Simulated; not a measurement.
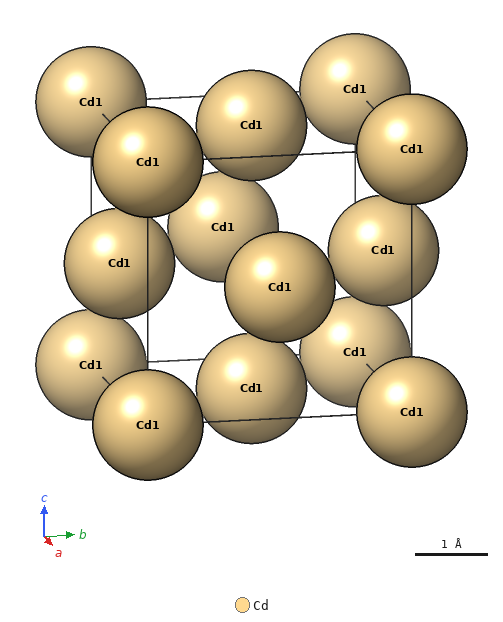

**Figure 1.** The input geometry (spheres-only view of the cell 4 times as large as that of the calculation, set on its symmetry axes, seen slightly off an axis; atoms are numbered from 1 in the order of the input).

**Run report: Cd, geometry relaxation (part 1 of 2)**

System: Cd (Fm-3m, 1 atom in the cell).
Method: DFT PBEsol, scalar-relativistic, plane waves, PAW, no spin polarisation.

The structure was made by swapping elements on the sites of another compound; it need not be a known phase. It belongs to a series of runs on one base structure; here: Cu -> Cd on all its sites, cell and atoms relaxed. Figures and captions count atoms from 1; the log counts them from 0 in places.

Output:
```
Engine: dft, x86_64-unknown-linux-gnu
Pseudopotentials: kind: paw
Pseudopotential: Cd, paw, valence charge 20, recommended cutoff 420 eV (normal), Cd.paw
Functional definition: PBEsol
  exchange = pbesol_x
  correlation = pbesol_c
Crystal: 1 atoms, lattice volume = 13.499 Å³
Basis set: ecut = 420 eV, 259 PW (Γ), exchange–correlation on 36×36×36 points (8 copies of the dense FFT grid, shifted against one another)
Bands: 14, of which v1, the nominal top of the filled ones, is band 10 counted from 1 (9 counted from 0)
Symmetry: 48 space group operations
Space group: Fm-3m (ITA 225), of the structure as read, at distance tolerance 2.4e-5 Å
k-points: 29 of 512
Non-local potential: Cd, projectors of the file, l = 0: 3, l = 1: 2, l = 2: 2, l = 3: 1
PAW form: soft (Blöchl's): semilocal exchange-correlation on the pseudo side does not see the compensation charge
PAW frozen core: Cd, regenerated for the run's functional, and the local potential with it (the file was generated under x = pbe(κ = 0.804, μ = 0.2195149727645171), c = pbe(β = 0.06672455060314922))
PAW one-centre angular grid: Cd, 590 points (default); XC on 64 Gauss nodes
Initial density: superposition of atomic densities (neutral atoms: chi_scale 0, normalization atom), corrected by the library's trained network
Initial wavefunctions: pseudopotential atomic-orbital guess
Functional: x = pbesol(κ = 0.804, μ = 0.12345679012345678), c = pbesol(β = 0.046)
SCF iter   1: F=—  HF=-8182.791444 eV  |F-HF|=—  |Δ(HF+E_count)|=         —  Δρ=7.98e-3  dr2=6.83e-3  ethr=1.77e-3  ⟨swp⟩=4.8  Hψ=2006  notcnv=0
preconditioner: auto → none  [insulator: Δε(μ)=0.196 eV  Ē_g=20.668 eV  σ=0.100 eV  W_gap=0.58  n_scr=8 (ndim 8)  ℏωp=35.0 eV  f_vac=0.000  D(μ)=0.53/eV (n_scr^D=0)  ε∞_Penn≈3.9]
SCF iter   2: F=—  HF=-8182.788644 eV  |F-HF|=—  |Δ(HF+E_count)|=   2.80e-3  Δρ=1.78e-3  dr2=1.86e-4  ethr=3.41e-5  ⟨swp⟩=2.5  Hψ=884  notcnv=0
SCF iter   3: F=—  HF=-8182.788636 eV  |F-HF|=—  |Δ(HF+E_count)|=   7.59e-6  Δρ=6.15e-4  dr2=2.76e-5  ethr=9.30e-7  ⟨swp⟩=2.8  Hψ=731  notcnv=0
SCF iter   4: F=—  HF=-8182.788639 eV  |F-HF|=—  |Δ(HF+E_count)|=   2.95e-6  Δρ=6.96e-5  dr2=3.43e-7  ethr=1.38e-7  ⟨swp⟩=1.0  Hψ=405  notcnv=0
iter 5 did not close the SCF: its close was put off for the readings that it lacked (scf_convergence_deferred on its scf_iter line)
SCF iter   5: F=-8182.788640 eV  HF=-8182.788640 eV  |F-HF|=1.35e-9  |Δ(HF+E_count)|=   1.77e-7  Δρ=6.80e-6  dr2=4.95e-9  ethr=1.71e-9  ⟨swp⟩=2.6  Hψ=666  notcnv=0
SCF iter   6: F=-8182.788640 eV  HF=-8182.788640 eV  |F-HF|=2.18e-11  |Δ(HF+E_count)|=  7.82e-10  Δρ=4.62e-7  dr2=1.05e-11  ethr=2.48e-11  ⟨swp⟩=1.7  Hψ=1151  notcnv=0
SCF 1 converged in 6 iterations: F = -8182.788640 eV  dr2 = 1.05e-11
  greatest PAW one-centre occupation: 1.000 electrons in one spin orbital (limit 2), on the Cd atom at site 0 (counted from 0), in its partial waves of l = 0
relax step   1: F+E_penalty+E_count = -8182.78863953 eV  Δ(F+E_penalty+E_count) = +0.000e0 eV  max|allowed force component| = 0.000e0 eV/Å  Δτ_max = 0.0000 Å  P = +87.591 GPa  Ω = 13.499 Å³  (6 SCF iters, dr2 threshold 1.00e-7 eV, accepted)
Crystal: 1 atoms, lattice volume = 15.571 Å³
Basis set: ecut = 420 eV, 307 PW (Γ), exchange–correlation on 36×36×36 points (8 copies of the dense FFT grid, shifted against one another)
Initial density: handed on by an earlier stage of this run
Initial wavefunctions: those handed on with the density
iter 1 solved again at ethr=9.62e-5 eV; its pass at ethr=3.10e-3 eV (dr2=1.92e-2 eV) is discarded
SCF iter   1: F=—  HF=-8183.576342 eV  |F-HF|=—  |Δ(HF+E_count)|=         —  Δρ=1.11e-2  dr2=2.04e-2  ethr=9.62e-5  ⟨swp⟩=1.0  Hψ=2730  notcnv=0
preconditioner: auto → none  [insulator: Δε(μ)=0.266 eV  Ē_g=19.369 eV  σ=0.100 eV  W_gap=0.58  n_scr=8 (ndim 8)  ℏωp=32.6 eV  f_vac=0.000  D(μ)=0.52/eV (n_scr^D=0)  ε∞_Penn≈3.8]
SCF iter   2: F=—  HF=-8183.569889 eV  |F-HF|=—  |Δ(HF+E_count)|=   6.45e-3  Δρ=4.71e-3  dr2=1.22e-3  ethr=9.62e-5  ⟨swp⟩=2.0  Hψ=684  notcnv=0
SCF iter   3: F=—  HF=-8183.569412 eV  |F-HF|=—  |Δ(HF+E_count)|=   4.78e-4  Δρ=1.59e-3  dr2=2.20e-4  ethr=6.11e-6  ⟨swp⟩=2.9  Hψ=850  notcnv=0
SCF iter   4: F=—  HF=-8183.569346 eV  |F-HF|=—  |Δ(HF+E_count)|=   6.54e-5  Δρ=4.25e-4  dr2=1.46e-5  ethr=1.10e-6  ⟨swp⟩=1.1  Hψ=425  notcnv=0
SCF iter   5: F=—  HF=-8183.569325 eV  |F-HF|=—  |Δ(HF+E_count)|=   2.09e-5  Δρ=6.72e-5  dr2=3.01e-7  ethr=7.31e-8  ⟨swp⟩=2.0  Hψ=673  notcnv=0
SCF iter   6: F=-8183.569325 eV  HF=-8183.569325 eV  |F-HF|=4.07e-10  |Δ(HF+E_count)|=   6.24e-8  Δρ=4.41e-6  dr2=1.44e-9  ethr=5.00e-10  ⟨swp⟩=3.7  Hψ=1315  notcnv=0
SCF 2 converged in 6 iterations: F = -8183.569325 eV  dr2 = 1.44e-9
relax step   2: F+E_penalty+E_count = -8183.56932537 eV  Δ(F+E_penalty+E_count) = -7.807e-1 eV  max|allowed force component| = 0.000e0 eV/Å  Δτ_max = 0.0000 Å  P = +39.142 GPa  Ω = 15.571 Å³  energy of the carried Pulay correction = -1.085e-3 eV  (6 SCF iters, dr2 threshold 1.00e-7 eV, accepted)
Crystal: 1 atoms, lattice volume = 17.766 Å³
Basis set: ecut = 420 eV, 331 PW (Γ), exchange–correlation on 36×36×36 points (8 copies of the dense FFT grid, shifted against one another)
iter 1 solved again at ethr=8.86e-5 eV; its pass at ethr=3.10e-3 eV (dr2=1.77e-2 eV) is discarded
SCF iter   1: F=—  HF=-8183.918307 eV  |F-HF|=—  |Δ(HF+E_count)|=         —  Δρ=9.82e-3  dr2=1.91e-2  ethr=8.86e-5  ⟨swp⟩=1.2  Hψ=2797  notcnv=0
preconditioner: auto → none  [insulator: Δε(μ)=0.286 eV  Ē_g=18.131 eV  σ=0.100 eV  W_gap=0.72  n_scr=8 (ndim 8)  ℏωp=30.5 eV  f_vac=0.000  D(μ)=0.69/eV (n_scr^D=8)  ε∞_Penn≈3.8]
SCF iter   2: F=—  HF=-8183.912155 eV  |F-HF|=—  |Δ(HF+E_count)|=   6.15e-3  Δρ=4.18e-3  dr2=1.18e-3  ethr=8.86e-5  ⟨swp⟩=2.0  Hψ=678  notcnv=0
SCF iter   3: F=—  HF=-8183.911609 eV  |F-HF|=—  |Δ(HF+E_count)|=   5.47e-4  Δρ=1.31e-3  dr2=1.93e-4  ethr=5.92e-6  ⟨swp⟩=2.8  Hψ=888  notcnv=0
SCF iter   4: F=—  HF=-8183.911516 eV  |F-HF|=—  |Δ(HF+E_count)|=   9.28e-5  Δρ=2.58e-4  dr2=7.72e-6  ethr=9.66e-7  ⟨swp⟩=1.4  Hψ=483  notcnv=0
SCF iter   5: F=—  HF=-8183.911510 eV  |F-HF|=—  |Δ(HF+E_count)|=   5.41e-6  Δρ=4.35e-5  dr2=1.30e-7  ethr=3.86e-8  ⟨swp⟩=2.0  Hψ=615  notcnv=0
SCF iter   6: F=-8183.911510 eV  HF=-8183.911510 eV  |F-HF|=2.32e-10  |Δ(HF+E_count)|=   6.82e-8  Δρ=2.24e-6  dr2=3.51e-10  ethr=5.00e-10  ⟨swp⟩=3.1  Hψ=1104  notcnv=0
SCF 3 converged in 6 iterations: F = -8183.911510 eV  dr2 = 3.51e-10
relax step   3: F+E_penalty+E_count = -8183.91151030 eV  Δ(F+E_penalty+E_count) = -3.422e-1 eV  max|allowed force component| = 0.000e0 eV/Å  Δτ_max = 0.0000 Å  P = +13.934 GPa  Ω = 17.766 Å³  energy of the carried Pulay correction = -2.079e-3 eV  (6 SCF iters, dr2 threshold 1.00e-7 eV, accepted)
Crystal: 1 atoms, lattice volume = 20.310 Å³
Basis set: ecut = 420 eV, 411 PW (Γ), exchange–correlation on 36×36×36 points (8 copies of the dense FFT grid, shifted against one another)
iter 1 solved again at ethr=9.16e-5 eV; its pass at ethr=3.10e-3 eV (dr2=1.83e-2 eV) is discarded
SCF iter   1: F=—  HF=-8184.007587 eV  |F-HF|=—  |Δ(HF+E_count)|=         —  Δρ=8.77e-3  dr2=1.90e-2  ethr=9.16e-5  ⟨swp⟩=1.1  Hψ=2951  notcnv=0
preconditioner: auto → none  [insulator: Δε(μ)=0.226 eV  Ē_g=16.989 eV  σ=0.100 eV  W_gap=0.86  n_scr=8 (ndim 8)  ℏωp=28.5 eV  f_vac=0.000  D(μ)=0.41/eV (n_scr^D=0)  ε∞_Penn≈3.8]
SCF iter   2: F=—  HF=-8184.001217 eV  |F-HF|=—  |Δ(HF+E_count)|=   6.37e-3  Δρ=4.00e-3  dr2=1.22e-3  ethr=9.16e-5  ⟨swp⟩=2.0  Hψ=640  notcnv=0
SCF iter   3: F=—  HF=-8184.000518 eV  |F-HF|=—  |Δ(HF+E_count)|=   6.99e-4  Δρ=1.21e-3  dr2=2.48e-4  ethr=6.12e-6  ⟨swp⟩=2.7  Hψ=893  notcnv=0
SCF iter   4: F=—  HF=-8184.000387 eV  |F-HF|=—  |Δ(HF+E_count)|=   1.31e-4  Δρ=1.70e-4  dr2=5.06e-6  ethr=1.24e-6  ⟨swp⟩=1.6  Hψ=525  notcnv=0
SCF iter   5: F=—  HF=-8184.000399 eV  |F-HF|=—  |Δ(HF+E_count)|=   1.17e-5  Δρ=2.19e-5  dr2=4.04e-8  ethr=5.00e-10  ⟨swp⟩=3.2  Hψ=1622  notcnv=0
SCF iter   6: F=-8184.000399 eV  HF=-8184.000399 eV  |F-HF|=3.18e-11  |Δ(HF+E_count)|=   2.27e-8  Δρ=8.69e-7  dr2=6.85e-11  ethr=2.02e-10  ⟨swp⟩=2.3  Hψ=1417  notcnv=0
SCF 4 converged in 6 iterations: F = -8184.000399 eV  dr2 = 6.85e-11
relax step   4: F+E_penalty+E_count = -8184.00039882 eV  Δ(F+E_penalty+E_count) = -8.889e-2 eV  max|allowed force component| = 0.000e0 eV/Å  Δτ_max = 0.0000 Å  P = -1.933 GPa  Ω = 20.310 Å³  energy of the carried Pulay correction = -3.072e-3 eV  (6 SCF iters, dr2 threshold 1.00e-7 eV, accepted)
Crystal: 1 atoms, lattice volume = 19.886 Å³
Basis set: ecut = 420 eV, 387 PW (Γ), exchange–correlation on 36×36×36 points (8 copies of the dense FFT grid, shifted against one another)
iter 1 solved again at ethr=1.58e-6 eV; its pass at ethr=3.10e-3 eV (dr2=3.16e-4 eV) is discarded
SCF iter   1: F=—  HF=-8184.002604 eV  |F-HF|=—  |Δ(HF+E_count)|=         —  Δρ=1.14e-3  dr2=3.02e-4  ethr=1.58e-6  ⟨swp⟩=2.0  Hψ=2775  notcnv=0
preconditioner: auto → none  [insulator: Δε(μ)=0.264 eV  Ē_g=17.006 eV  σ=0.100 eV  W_gap=0.91  n_scr=8 (ndim 8)  ℏωp=28.8 eV  f_vac=0.000  D(μ)=0.34/eV (n_scr^D=0)  ε∞_Penn≈3.9]
SCF iter   2: F=—  HF=-8184.002505 eV  |F-HF|=—  |Δ(HF+E_count)|=   9.95e-5  Δρ=5.28e-4  dr2=1.89e-5  ethr=1.51e-6  ⟨swp⟩=2.0  Hψ=551  notcnv=0
SCF iter   3: F=—  HF=-8184.002502 eV  |F-HF|=—  |Δ(HF+E_count)|=   2.42e-6  Δρ=1.60e-4  dr2=4.43e-6  ethr=9.43e-8  ⟨swp⟩=2.1  Hψ=668  notcnv=0
SCF iter   4: F=-8184.002500 eV  HF=-8184.002500 eV  |F-HF|=3.14e-10  |Δ(HF+E_count)|=   2.64e-6  Δρ=6.73e-6  dr2=4.42e-9  ethr=5.00e-10  ⟨swp⟩=3.0  Hψ=1551  notcnv=0
SCF 5 converged in 4 iterations: F = -8184.002500 eV  dr2 = 4.42e-9
relax step   5: F+E_penalty+E_count = -8184.00249956 eV  Δ(F+E_penalty+E_count) = -2.101e-3 eV  max|allowed force component| = 0.000e0 eV/Å  Δτ_max = 0.0000 Å  P = +0.471 GPa  Ω = 19.886 Å³  energy of the carried Pulay correction = -2.917e-3 eV  (4 SCF iters, dr2 threshold 1.00e-7 eV, accepted)
Basis set: ecut = 420 eV, 387 PW (Γ), exchange–correlation on 48×48×48 points (8 copies of the dense FFT grid, shifted against one another)
Initial wavefunctions: pseudopotential atomic-orbital guess (no wavefunctions were taken with the density)
iter 1 solved again at ethr=1.57e-6 eV; its pass at ethr=3.10e-3 eV (dr2=3.13e-4 eV) is discarded
SCF iter   1: F=—  HF=-8184.030534 eV  |F-HF|=—  |Δ(HF+E_count)|=         —  Δρ=2.42e-3  dr2=3.16e-4  ethr=1.57e-6  ⟨swp⟩=2.4  Hψ=2819  notcnv=0
preconditioner: auto → none  [insulator: Δε(μ)=0.263 eV  Ē_g=17.017 eV  σ=0.100 eV  W_gap=0.91  n_scr=8 (ndim 8)  ℏωp=28.8 eV  f_vac=0.000  D(μ)=0.34/eV (n_scr^D=0)  ε∞_Penn≈3.9]
SCF iter   2: F=—  HF=-8184.030405 eV  |F-HF|=—  |Δ(HF+E_count)|=   1.30e-4  Δρ=8.74e-4  dr2=7.71e-5  ethr=1.57e-6  ⟨swp⟩=2.0  Hψ=691  notcnv=0
SCF iter   3: F=—  HF=-8184.030395 eV  |F-HF|=—  |Δ(HF+E_count)|=   9.95e-6  Δρ=4.01e-4  dr2=5.47e-6  ethr=3.85e-7  ⟨swp⟩=2.3  Hψ=568  notcnv=0
SCF iter   4: F=—  HF=-8184.030393 eV  |F-HF|=—  |Δ(HF+E_count)|=   1.48e-6  Δρ=3.36e-5  dr2=7.98e-8  ethr=2.74e-8  ⟨swp⟩=2.0  Hψ=695  notcnv=0
SCF iter   5: F=—  HF=-8184.030393 eV  |F-HF|=—  |Δ(HF+E_count)|=   4.11e-7  Δρ=1.12e-6  dr2=5.23e-11  ethr=5.00e-12  ⟨swp⟩=2.3  Hψ=1523  notcnv=0
SCF iter   6: F=-8184.030393 eV  HF=-8184.030393 eV  |F-HF|=9.09e-13  |Δ(HF+E_count)|=  2.55e-11  Δρ=7.27e-8  dr2=2.63e-13  ethr=1.00e-12  ⟨swp⟩=2.0  Hψ=1214  notcnv=0
SCF 6 converged in 6 iterations: F = -8184.030393 eV  dr2 = 2.63e-13
```

The PBEsol cell relaxation behind this took 6.3 s (wall time) on one thread of Intel Xeon Platinum 8259CL (Skylake/Cascade Lake), with a peak memory of 0.34 GiB. The command was `dft run input.yaml --threads 1 --pin off --max-ram 2560MiB --backend cpu --events-out ev --progress --plain --runs-dir out`. The host was shared, so the time is rough. The program was a development build.
